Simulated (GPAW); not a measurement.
## Electronic structure of SrMg in real space

The calculation's input:

```
from ase import Atoms
from ase.dft.bandgap import bandgap
from ase.io import write
from ase.units import Bohr, GPa
from gpaw import GPAW, PW
from gpaw.elf import elf_from_dft_calculation

atoms = Atoms(['Sr', 'Mg'],
              cell=[[4.0516743361, 0.0, 0.0],
                    [-2.0258371681, 3.508852903, 0.0],
                    [0.0, 0.0, 5.58938]],
              scaled_positions=[[0.0, 0.0, 0.0],
                                [0.6666666667, 0.3333333333, 0.5]],
              pbc=True)

calc = GPAW(mode=PW(800),
            xc='PBE',
            kpts={'size': (8, 8, 5), 'gamma': True},
            occupations={'name': 'fermi-dirac', 'width': 0.05},
            nbands=19,
            convergence={'density': 1e-05, 'energy': 1e-05},
            maxiter=150,
            txt='gpaw.txt')
atoms.calc = calc
energy = atoms.get_potential_energy()
forces = atoms.get_forces()
stress = atoms.get_stress()
calc.write('gs.gpw')
write('result.traj', atoms)
print(f'Energy: {energy:.6f} eV')
print('Forces (eV/A):')
print(forces.round(4))
print('Stress (GPa):', (stress / GPa).round(3))
print('Fermi level:', round(calc.get_fermi_level(), 4), 'eV')
print(f'Gap: {bandgap(calc)[0]:.4f} eV, direct: {bandgap(calc, direct=True)[0]:.4f} eV')

# fields on the real-space grid
write('density.cube', atoms, data=calc.get_pseudo_density() * Bohr**3)
write('potential.cube', atoms, data=calc.get_electrostatic_potential())
write('elf.cube', atoms, data=elf_from_dft_calculation(calc).data)
```

Command:

```sh
OMP_NUM_THREADS=1 python run.py
```

Below, planes, directions and counts refer to the conventional cell (a = 4.05 Å, b = 4.05 Å, c = 5.59 Å, α = 90.00°, β = 90.00°, γ = 120.00°).

Space group P-6m2; a structure from a database of computed crystals, not necessarily the ambient phase.

These are results of GPAW Kohn-Sham DFT of a periodic cell, PBE, GPAW PAW data sets (gpaw-data 1.2.1) in GPAW, not measurements.

In a PAW calculation such maps are meaningful between the atoms, not at the nuclei.

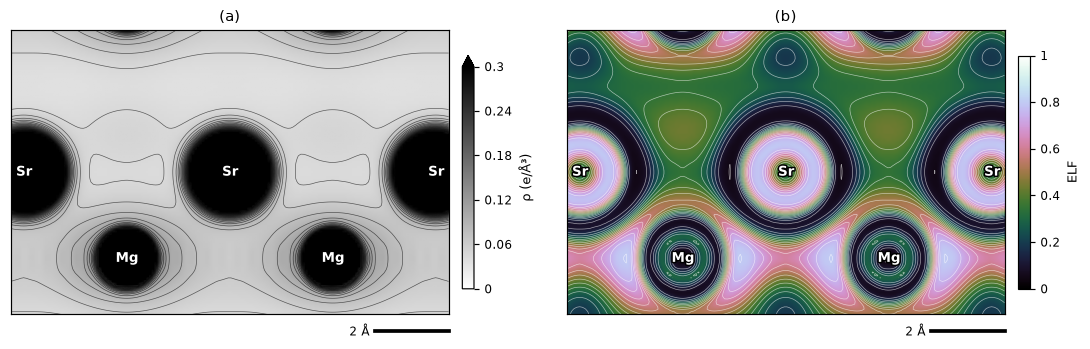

Figure 1. (a) valence pseudo-density; (b) ELF on the (110) plane of the conventional cell.

What do the fields say about this system?

- Atoms in the plane: Sr and Mg.
- Sr–Mg (3.64 Å): the density is about 0.07 e/Å³ at the midpoint; the ELF peaks at about 0.60 between the atoms.
- Between the atoms the lowest density in this plane is 0.04 e/Å³.
- The features right at Sr lie inside the PAW spheres, where the map follows smoothed inner orbitals and isn't to be read closely.

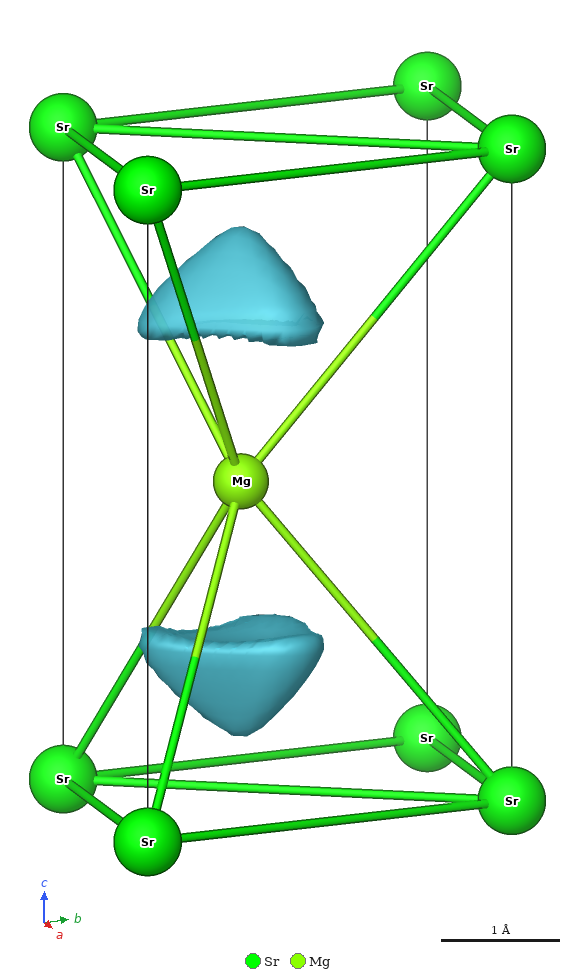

Figure 2. Isosurface of the ELF at 0.7 (cyan), seen slightly off an axis. Core shells and regions of very low density are left out. Sticks mark near contacts.

What do the ELF domains correspond to?

The surface consists of two pockets between the atoms, centred on no nucleus (multi-centre or interstitial), counted in one cell of 2 atoms. Regions shared between cells count once.


 Sr–Sr (4.05 Å): the ELF is about 0.20 at the midpoint; no shared electron pair shows on this line.

Time and hardware: the PBE single point behind this (2 atoms in its input) took 30 s (wall time) on one thread of Arm Neoverse V2. The host was shared with other jobs, which can slow a run.
